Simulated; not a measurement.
Input

```
crystal:
  lattice:
    - [2.8555045208, 0.0, 0.0]
    - [0.0, 10.654253009, 0.0]
    - [-1.4211665971, 0.0, 2.6973681556]
  atoms:
    - { symbol: Na, position: [0.691851, 0.25, 0.3671995] }
    - { symbol: Na, position: [0.308149, 0.75, 0.6328005] }
    - { symbol: Ni, position: [0.0, 0.5, 0.0], spin: 2.0 }
    - { symbol: Ni, position: [0.0, 0.0, 0.0], spin: 2.0 }
    - { symbol: O, position: [0.362097, 0.4019715, 0.721958] }
    - { symbol: O, position: [0.637903, 0.5980285, 0.278042] }
    - { symbol: O, position: [0.637903, 0.9019715, 0.278042] }
    - { symbol: O, position: [0.362097, 0.0980285, 0.721958] }
magnetization:
  spin_polarized: true
basis:
  ecutwfc: 420
  fft_grid_basis: typed
kpoints:
  mp_grid: { grid: [10, 4, 10] }
hamiltonian:
  xc: pbe
  hubbard: { sites: [{ species: Ni, l: d, u_eff: 6.2 }] }
scf:
  occupations: { method: gaussian, width: 0.05 }
output:
  forces: true
  stress: true
  eigenvalues: true
  bader: true
  write_density: true
  volumetric_format: npy
  populations: true
  elf: true
```

Launched as:

```sh
dft run input.yaml --threads 2 --pin off --max-ram 4096MiB --backend cpu --events-out ev --progress --plain --runs-dir out
```

The picture shows the conventional cell (a = 2.86 Å, b = 10.65 Å, c = 3.05 Å, α = 90.00°, β = 117.78°, γ = 90.00°).

Space group P2_1/m; the calculation finds a residual pressure of about 4 GPa at this fixed cell; spin-polarised. Net moment 2.0 μB in the 8-atom cell of the calculation; other magnetic orders weren't tried. Effective Hubbard U: 6.2 eV on Ni d. The cell comes from a database of computed structures, not from a measurement.

The calculation used DFT PBE+U, scalar-relativistic, plane waves, PAW.

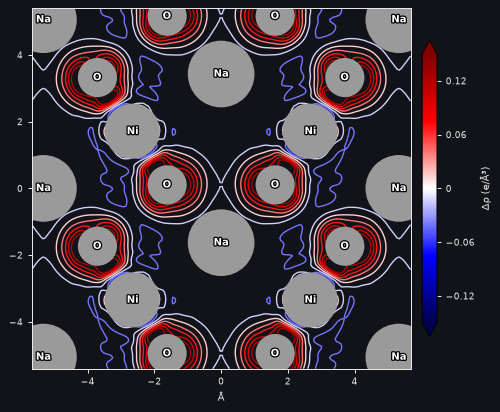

NaNiO2. Density of the crystal less the sum of free-atom densities: a map on the (101) plane of the conventional cell, with grey discs over the atomic cores. Cores are masked to 1.0 Å (Na), 0.8 Å (Ni) and 0.6 Å (O).

In a PAW calculation such maps are meaningful between the atoms, not at the nuclei.

Q: Where does charge go when the atoms form this crystal?

A: Ni–O (1.92 Å): Δρ is +0.019 e/Å³ at the midpoint (close to a masked core, so read it with care). Na–O (2.35 Å): Δρ is about zero at the midpoint (close to a masked core, so read it with care). Na–Na (2.86 Å): Δρ is −0.03 e/Å³ at the midpoint (this contact isn't in the plane drawn). Ni–Ni (2.86 Å): Δρ is −0.02 e/Å³ at the midpoint (this contact isn't in the plane drawn). Over the whole cell, outside the masked cores, the largest gain lies at the edge of the masked core of O, and the largest loss lies at the edge of the masked core of Ni. The rearranged charge, half the integral of |Δρ|, is about 0.24 e an atom. Bader charges: Na +0.85, Ni +1.33 and O −1.09 e.

Cost: the run behind this (8 atoms in its input) needed 6.4 min on 2 threads of Intel Xeon at 2.5 GHz (Skylake/Cascade Lake), with a peak memory of 1.5 GiB. The host was shared, so the time is rough. The program was a development build.
